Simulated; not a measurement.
# Where the states of 1T-SnBr₂ monolayer lie

1T-SnBr₂ monolayer; a = 4.330 Å in the plane. An r²SCAN calculation by the program (a plane-wave cutoff of 500 eV and 6 × 6 × 1 k-points). The curves are smoothed (Gaussian, σ = 0.14 eV). Zero is the top of the valence band.

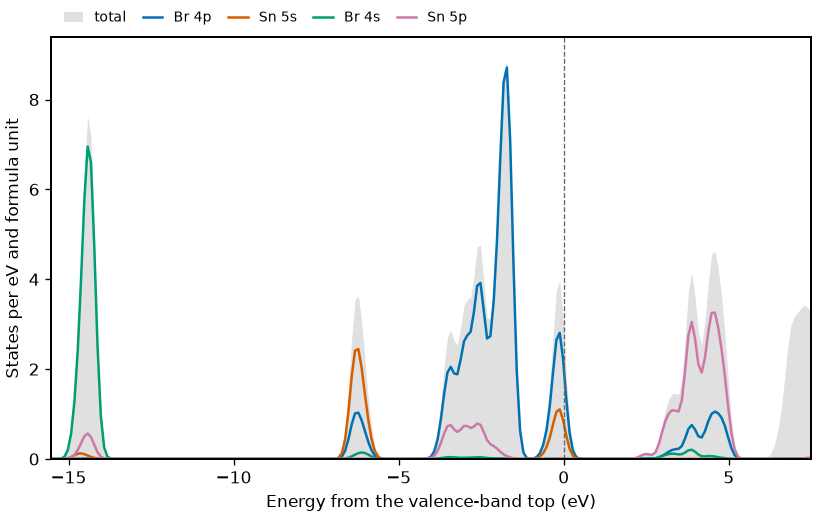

At the top of the valence band, within 1 eV of its edge, the states are mostly Br 4p (71 %) with Sn 5s (28 %). Above the gap of 2.5 eV, the first 1.5 eV of empty states are mostly Sn 5p (74 %) with Br 4p (16 %). The tallest filled peak in the plot stands near −1.7 eV and is nearly all Br 4p (98 %). The filled states in the plot form four groups, at least 0.8 eV from each other: 2 electrons per formula unit between −0.6 and 0.0 eV (Br 4p leads), 10 electrons per formula unit between −3.8 and −1.4 eV (Br 4p leads), 2 electrons per formula unit between −6.5 and −5.8 eV (Sn 5s leads) and 4 electrons per formula unit between −14.9 and −14.1 eV (Br 4s leads).

r²SCAN as a rule gives too small a gap. The run has no spin–orbit coupling, which matters for Br and Sn.

Measured cost: 20 s on 2 threads of Arm Neoverse V1, shared host (SCF, states at listed k-points, fields at the nuclei and DOS, r2SCAN, SnBr2, 3 atoms, k-mesh 6×6×1, cutoff 500 eV).
